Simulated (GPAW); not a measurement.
# Cost against accuracy in the optics of BN

Settings are changed, step by step, from a base run on BN. The cell comes from an older database entry, whose edges can differ from later determinations, mostly by under a per cent.

Main program and level: GPAW 26.7.0; DFT, LDA, plane-wave PAW (GPAW data sets), scalar-relativistic, RPA, optical limit.

The database entry behind the starting cell differs from later determinations by our own check (about 0.3 % short, minor phase), so it need not match the best structure at ambient conditions.

### 1. Starting point

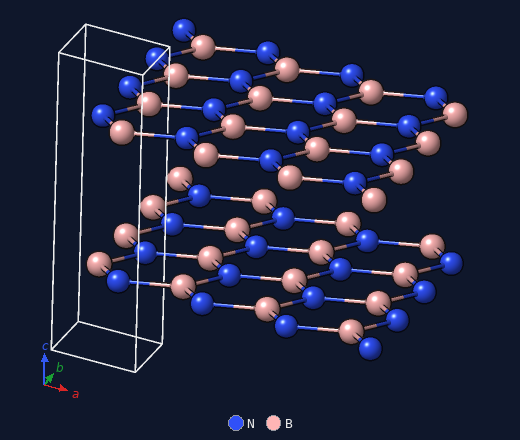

The cell as given, slightly off an axis (nitrogen blue, boron pink). 4×4×1 cells are drawn.

Coordinates:

```xyz
4
Lattice="2.4982 0.0000 0.0000 -1.2491 2.1635 0.0000 0.0000 0.0000 6.6357" Properties=species:S:1:pos:R:3 pbc="T T T"
N     1.2491    0.7212    1.6589
N     0.0000    1.4424    4.9768
B     1.2491    0.7212    4.9768
B     0.0000    1.4424    1.6589
```

### 2. Bands for the response

The response needs many more empty bands than the density does.

This step: DFT, LDA, plane-wave PAW (GPAW data sets), scalar-relativistic, bands at fixed density (GPAW 26.7.0).

Contents of nscf.py:

```python
from ase.dft.bandgap import bandgap
from gpaw import GPAW, FermiDirac

calc = GPAW('gs.gpw').fixed_density(kpts={'size': (15, 15, 5), 'gamma': True}, nbands=43, convergence={'bands': 37},
                                    occupations=FermiDirac(0.001), txt='nscf.txt')
print('gap (eV)', bandgap(calc, output=None)[0])
print('direct gap (eV)', bandgap(calc, direct=True, output=None)[0])
print('top band over the Fermi level (eV)', min(calc.get_eigenvalues(kpt=k)[36] for k in range(len(calc.get_ibz_k_points()))) - calc.get_fermi_level())
calc.write('full.gpw', mode='all')
```

On the command line:

```sh
$ OMP_NUM_THREADS=1 python nscf.py
```

Numbers of over 12 decimals in the logs are rounded to 6 here.

What it wrote:

```text
Diagonalizing LCAO Hamiltonian
Converting LCAO to pw mode
convergence criteria:
- Maximum integral of absolute [eigenst]ate change: 4e-08 eV^2 / valence electron
maximum number of iterations: 150

SCF iterations
|iter     |      energy | eigst |  dens |
|iter:   1||             | +3.58 |       |
|iter:   2||             | +2.30 |       |
|iter:   3||             | +1.30 |       |
[...]
|iter:  12||             | -6.39 |       |
|iter:  13||             | -7.09 |       |
|iter:  14||             | -7.62c|       |
SCF steps: 14
  __  _  _
 | _ |_)|_||  |
 |__||  | ||/\| - 26.7.0

Versions:
  Python: 3.12.14
  ASE:    3.29.0
  Numpy:  2.5.5
  Scipy:  1.18.1
  Libxc:  7.0.0

Input parameters:
  mode=PW(ecut=500.0),
  convergence={'bands': 37},
  gpts=array([14, 14, 35]),
  kpts=MonkhorstPack(size=(15, 15, 5), gamma=True),
  maxiter=150,
  nbands=43,
  occupations=Occupations(name='fermi-dirac', width=0.001, fixmagmom=False),
  parallel={},
  xc=XC(name='LDA')

--- standard output ---
gap (eV) 4.081277
direct gap (eV) 4.503859
top band over the Fermi level (eV) 38.129135
```

The job ended after 96 s (1 thread of Arm Neoverse V2, shared host; peak memory 0.24 GiB).

Numbers from this step:

```
gap on the k-mesh      : 4.081 eV
direct gap on the mesh : 4.504 eV
```

### 3. Dielectric function, RPA

Transitions between filled and empty bands, summed over the zone, give the optical response, so mesh, band count and broadening shape it.

The induced potential is part of this response.

This step: DFT, LDA, plane-wave PAW (GPAW data sets), scalar-relativistic, RPA, optical limit (GPAW 26.7.0).

Contents of df.py:

```python
from gpaw.response.df import DielectricFunction

df = DielectricFunction('full.gpw', frequencies={'type': 'nonlinear', 'domega0': 0.03, 'omega2': 8},
                        ecut=50,
                        eta=0.15,
                        nbands=37,
                        txt='df.txt')
for direction in ['x', 'z']:
    df.get_dielectric_function(xc='RPA', direction=direction, filename=f'df_{direction}.csv')
```

On the command line:

```sh
$ OMP_NUM_THREADS=1 python df.py
```

What it wrote:

```text
Using integrator: PointIntegrator
NonLinearFrequencyDescriptor(from 0.000 to 64.819 eV, 497 points)
Nonperiodic BCs:  [False False False]
Using integrator: PointIntegrator
NonLinearFrequencyDescriptor(from 0.000 to 64.819 eV, 497 points)
Nonperiodic BCs:  [False False False]

Calculating chi0 body with:
    Ground state adapter containing:
    Number of spins: 1
    Number of kpoints: 1125
    Number of irreducible kpoints: 119
    Number of completely occupied states: 8
    Number of partially occupied states: 8

    Linear response parametrization:
    q_c: [0.0, 0.0, 0.0]
[...]
Calculating chi0 optical extensions with:
    Ground state adapter containing:
    Number of spins: 1
    Number of kpoints: 1125
    Number of irreducible kpoints: 119
    Number of completely occupied states: 8
    Number of partially occupied states: 8

    Linear response parametrization:
    Number of frequency points: 497
    Planewave cutoff: 50.0
    Number of bands: 37
    Number of planewaves: 37
    Broadening (eta): 0.15
Integrating chi0 head and wings.

Symmetries of q_c:
    Direct symmetries (Uq -> q): 12
    Indirect symmetries (TUq -> q): 0
In total 12 allowed symmetries.

119 groups of equivalent kpoints. 89.422222% reduction.

Integral kind: spectral function wings
```

Elapsed: 10 s, on 1 thread; peak memory 0.23 GiB.

Read-outs, printed or worked out from the files:

```
electronic dielectric constant ε∞, mean over x, y and z (by symmetry where fewer were run) : 4.072
main peak of Im epsilon, first axis                                                        : 5.745 eV
centre of weight of the strongest loss peak in the window                                  : 7.944 eV
```

The Im ε has structure finer than the step of the table below, so its rows give means over 1 eV, whole bins alone (the curve runs from 0 to 14.0 eV). Peaks (eV: height): E ∥ x 5.8: 11.1; E ∥ z 4.7: 1.26, 10.0: 6.34.

Values under the direct gap are tails of Lorentzian lines. The Im ε by photon energy; means over each step:

```csv
photon energy (eV),E ∥ x,E ∥ z
1,0.0256,0.00614
2,0.0637,0.0147
3,0.152,0.0332
4,0.814,0.198
5,6.41,1.12
6,7.83,0.742
7,3.07,0.518
8,1.38,0.439
9,0.904,1.67
10,0.728,4.47
11,0.810,2.54
12,0.898,1.64
13,3.73,1.11
```

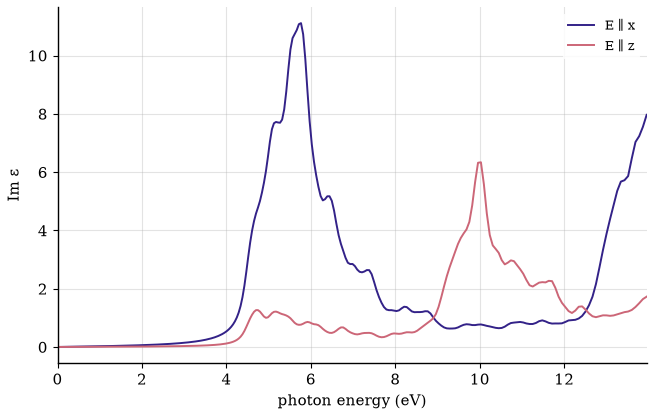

Im ε against photon energy.

### 4. Scissors of 0.4 eV

A scissors shift moves all empty bands up rigidly, as a cheap stand-in for the quasiparticle correction.

Changes to df.py since step 3:

```diff
@@ -6,2 +6,3 @@
                         nbands=37,
+                        eshift=0.4,
                         txt='df.txt')
```

On the command line:

```sh
$ OMP_NUM_THREADS=1 python df.py
```

What it wrote:

```text
Using integrator: PointIntegrator
NonLinearFrequencyDescriptor(from 0.000 to 64.819 eV, 497 points)
Nonperiodic BCs:  [False False False]
Using integrator: PointIntegrator
NonLinearFrequencyDescriptor(from 0.000 to 64.819 eV, 497 points)
Nonperiodic BCs:  [False False False]

Calculating chi0 body with:
    Ground state adapter containing:
    Number of spins: 1
    Number of kpoints: 1125
    Number of irreducible kpoints: 119
    Number of completely occupied states: 8
    Number of partially occupied states: 8

    Linear response parametrization:
    q_c: [0.0, 0.0, 0.0]
[...]
Calculating chi0 optical extensions with:
    Ground state adapter containing:
    Number of spins: 1
    Number of kpoints: 1125
    Number of irreducible kpoints: 119
    Number of completely occupied states: 8
    Number of partially occupied states: 8

    Linear response parametrization:
    Number of frequency points: 497
    Planewave cutoff: 50.0
    Number of bands: 37
    Number of planewaves: 37
    Broadening (eta): 0.15
Integrating chi0 head and wings.

Symmetries of q_c:
    Direct symmetries (Uq -> q): 12
    Indirect symmetries (TUq -> q): 0
In total 12 allowed symmetries.

119 groups of equivalent kpoints. 89.422222% reduction.

Integral kind: spectral function wings
```

The job ended after 10 s (1 thread; peak memory 0.23 GiB).

Read-outs, printed or worked out from the files:

```
electronic dielectric constant ε∞, mean over x, y and z (by symmetry where fewer were run) : 3.930
main peak of Im epsilon, first axis                                                        : 6.145 eV
centre of weight of the strongest loss peak in the window                                  : 8.376 eV
```

The Im ε, E ∥ x has structure finer than the step of the table below, so its rows give means over 1 eV, whole bins alone (the curve runs from 0 to 14.0 eV). Peaks (eV: height): base run 5.8: 11.1; scissors of 0.4 eV 6.1: 11.1.

The runs together, line E ∥ x. Table of Im ε, E ∥ x by photon energy; means over each step:

```csv
photon energy (eV),base run,scissors of 0.4 eV
1,0.0256,0.0207
2,0.0637,0.0497
3,0.152,0.108
4,0.814,0.322
5,6.41,3.71
6,7.83,9.01
7,3.07,4.16
8,1.38,1.90
9,0.904,1.16
10,0.728,0.716
11,0.810,0.752
12,0.898,0.836
13,3.73,1.98
```

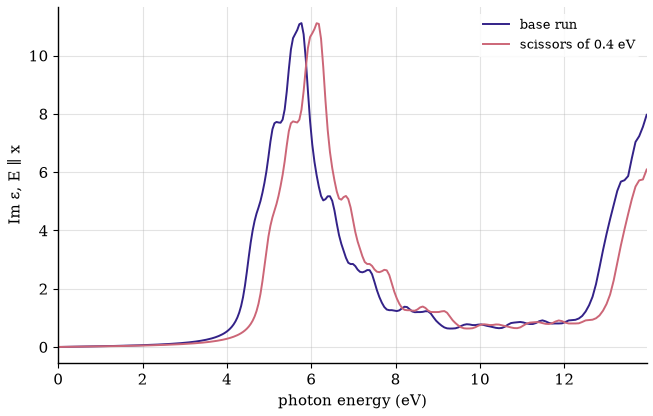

Im ε, E ∥ x against photon energy.

ε∞ goes from 4.07 to 3.93, the main peak goes from 5.74 to 6.15 eV and the centre of weight of the strongest loss peak goes from 7.94 to 8.38 eV, at about the same cost with the bands' step included (this step alone took 10 s, against 10 s).

### 5. Scissors of 0.8 eV

The gap is opened by hand; the transitions move up and the static response falls.

Changes to df.py since step 4:

```diff
@@ -6,3 +6,3 @@
                         nbands=37,
-                        eshift=0.4,
+                        eshift=0.8,
                         txt='df.txt')
```

On the command line:

```sh
$ OMP_NUM_THREADS=1 python df.py
```

What it wrote:

```text
Using integrator: PointIntegrator
NonLinearFrequencyDescriptor(from 0.000 to 64.819 eV, 497 points)
Nonperiodic BCs:  [False False False]
Using integrator: PointIntegrator
NonLinearFrequencyDescriptor(from 0.000 to 64.819 eV, 497 points)
Nonperiodic BCs:  [False False False]

Calculating chi0 body with:
    Ground state adapter containing:
    Number of spins: 1
    Number of kpoints: 1125
    Number of irreducible kpoints: 119
    Number of completely occupied states: 8
    Number of partially occupied states: 8

    Linear response parametrization:
    q_c: [0.0, 0.0, 0.0]
[...]
Calculating chi0 optical extensions with:
    Ground state adapter containing:
    Number of spins: 1
    Number of kpoints: 1125
    Number of irreducible kpoints: 119
    Number of completely occupied states: 8
    Number of partially occupied states: 8

    Linear response parametrization:
    Number of frequency points: 497
    Planewave cutoff: 50.0
    Number of bands: 37
    Number of planewaves: 37
    Broadening (eta): 0.15
Integrating chi0 head and wings.

Symmetries of q_c:
    Direct symmetries (Uq -> q): 12
    Indirect symmetries (TUq -> q): 0
In total 12 allowed symmetries.

119 groups of equivalent kpoints. 89.422222% reduction.

Integral kind: spectral function wings
```

It took 11 s on 1 thread; peak memory 0.23 GiB.

Numbers from this step:

| Item | Value |
| --- | --- |
| electronic dielectric constant ε∞, mean over x, y and z (by symmetry where fewer were run) | 3.803 |
| main peak of Im epsilon, first axis | 6.538 eV |
| centre of weight of the strongest loss peak in the window | 8.807 eV |

The Im ε, E ∥ x has structure finer than the step of the table below, so its rows give means over 1 eV, whole bins alone (the curve runs from 0 to 14.0 eV). Peaks (eV: height): base run 5.8: 11.1; scissors of 0.8 eV 6.5: 11.1.

The runs together, line E ∥ x. The Im ε, E ∥ x by photon energy; means over each step:

```csv
photon energy (eV),base run,scissors of 0.8 eV
1,0.0256,0.0171
2,0.0637,0.0399
3,0.152,0.0809
4,0.814,0.193
5,6.41,1.54
6,7.83,7.79
7,3.07,6.57
8,1.38,2.58
9,0.904,1.27
10,0.728,0.815
11,0.810,0.724
12,0.898,0.839
13,3.73,1.03
```

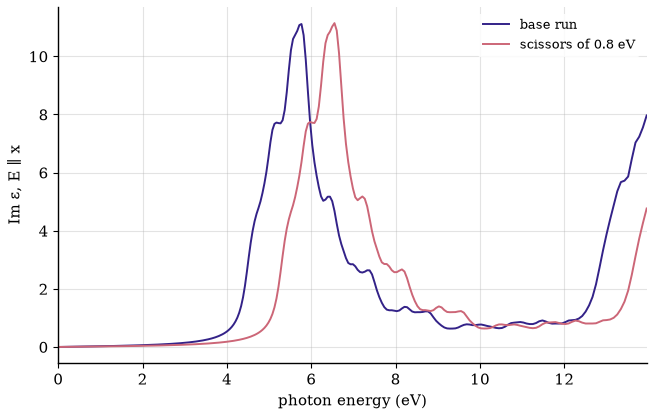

Im ε, E ∥ x against photon energy.

ε∞ goes from 4.07 to 3.80, the main peak goes from 5.74 to 6.54 eV and the centre of weight of the strongest loss peak goes from 7.94 to 8.81 eV, at about the same cost with the bands' step included (this step alone took 11 s, against 10 s).

### 6. Scissors of 1.2 eV

Changes to df.py since step 5:

```diff
@@ -6,3 +6,3 @@
                         nbands=37,
-                        eshift=0.8,
+                        eshift=1.2,
                         txt='df.txt')
```

On the command line:

```sh
$ OMP_NUM_THREADS=1 python df.py
```

What it wrote:

```text
Using integrator: PointIntegrator
NonLinearFrequencyDescriptor(from 0.000 to 64.819 eV, 497 points)
Nonperiodic BCs:  [False False False]
Using integrator: PointIntegrator
NonLinearFrequencyDescriptor(from 0.000 to 64.819 eV, 497 points)
Nonperiodic BCs:  [False False False]

Calculating chi0 body with:
    Ground state adapter containing:
    Number of spins: 1
    Number of kpoints: 1125
    Number of irreducible kpoints: 119
    Number of completely occupied states: 8
    Number of partially occupied states: 8

    Linear response parametrization:
    q_c: [0.0, 0.0, 0.0]
[...]
Calculating chi0 optical extensions with:
    Ground state adapter containing:
    Number of spins: 1
    Number of kpoints: 1125
    Number of irreducible kpoints: 119
    Number of completely occupied states: 8
    Number of partially occupied states: 8

    Linear response parametrization:
    Number of frequency points: 497
    Planewave cutoff: 50.0
    Number of bands: 37
    Number of planewaves: 37
    Broadening (eta): 0.15
Integrating chi0 head and wings.

Symmetries of q_c:
    Direct symmetries (Uq -> q): 12
    Indirect symmetries (TUq -> q): 0
In total 12 allowed symmetries.

119 groups of equivalent kpoints. 89.422222% reduction.

Integral kind: spectral function wings
```

Elapsed: 10 s, on 1 thread; peak memory 0.23 GiB.

Numbers from this step:

```
electronic dielectric constant ε∞, mean over x, y and z (by symmetry where fewer were run) : 3.688
main peak of Im epsilon, first axis                                                        : 6.939 eV
centre of weight of the strongest loss peak in the window                                  : 9.235 eV
```

The Im ε, E ∥ x has structure finer than the step of the table below, so its rows give means over 1 eV, whole bins alone (the curve runs from 0 to 14.0 eV). Peaks (eV: height): base run 5.8: 11.1; scissors of 1.2 eV 6.9: 11.2.

The runs together, line E ∥ x. The Im ε, E ∥ x by photon energy; means over each step:

```csv
photon energy (eV),base run,scissors of 1.2 eV
1,0.0256,0.0143
2,0.0637,0.0326
3,0.152,0.0630
4,0.814,0.132
5,6.41,0.473
6,7.83,5.08
7,3.07,8.57
8,1.38,3.60
9,0.904,1.65
10,0.728,1.03
11,0.810,0.728
12,0.898,0.771
13,3.73,0.863
```

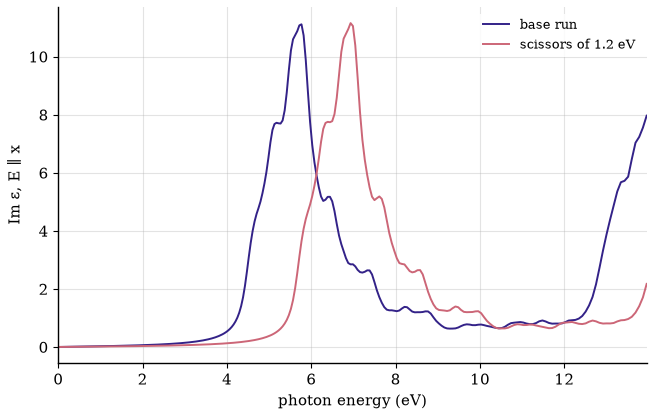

Im ε, E ∥ x, plotted against photon energy.

ε∞ goes from 4.07 to 3.69, the main peak goes from 5.74 to 6.94 eV and the centre of weight of the strongest loss peak goes from 7.94 to 9.23 eV, at about the same cost with the bands' step included (this step alone took 10 s, against 10 s).

### 7. Scissors of 1.6 eV

Changes to df.py since step 6:

```diff
@@ -6,3 +6,3 @@
                         nbands=37,
-                        eshift=1.2,
+                        eshift=1.6,
                         txt='df.txt')
```

On the command line:

```sh
$ OMP_NUM_THREADS=1 python df.py
```

What it wrote:

```text
Using integrator: PointIntegrator
NonLinearFrequencyDescriptor(from 0.000 to 64.819 eV, 497 points)
Nonperiodic BCs:  [False False False]
Using integrator: PointIntegrator
NonLinearFrequencyDescriptor(from 0.000 to 64.819 eV, 497 points)
Nonperiodic BCs:  [False False False]

Calculating chi0 body with:
    Ground state adapter containing:
    Number of spins: 1
    Number of kpoints: 1125
    Number of irreducible kpoints: 119
    Number of completely occupied states: 8
    Number of partially occupied states: 8

    Linear response parametrization:
    q_c: [0.0, 0.0, 0.0]
[...]
Calculating chi0 optical extensions with:
    Ground state adapter containing:
    Number of spins: 1
    Number of kpoints: 1125
    Number of irreducible kpoints: 119
    Number of completely occupied states: 8
    Number of partially occupied states: 8

    Linear response parametrization:
    Number of frequency points: 497
    Planewave cutoff: 50.0
    Number of bands: 37
    Number of planewaves: 37
    Broadening (eta): 0.15
Integrating chi0 head and wings.

Symmetries of q_c:
    Direct symmetries (Uq -> q): 12
    Indirect symmetries (TUq -> q): 0
In total 12 allowed symmetries.

119 groups of equivalent kpoints. 89.422222% reduction.

Integral kind: spectral function wings
```

It took 10 s on 1 thread; peak memory 0.23 GiB.

Numbers from this step:

* electronic dielectric constant ε∞, mean over x, y and z (by symmetry where fewer were run): 3.585
* main peak of Im epsilon, first axis: 7.339 eV
* centre of weight of the strongest loss peak in the window: 9.661 eV

[end of part 1 of 2]

[Machine, clock and banner lines and Python warnings are left out of the logs.]

[Logs are printed without paths, hosts, clocks, repeated set-up lines and the standing remarks that a program may print on its own settings, such as how far it seeks lower states.]

[Hosts, paths, dates, database ids (printed as entryN), source tags and the programs' standing remarks are cut or masked in the printed files.]
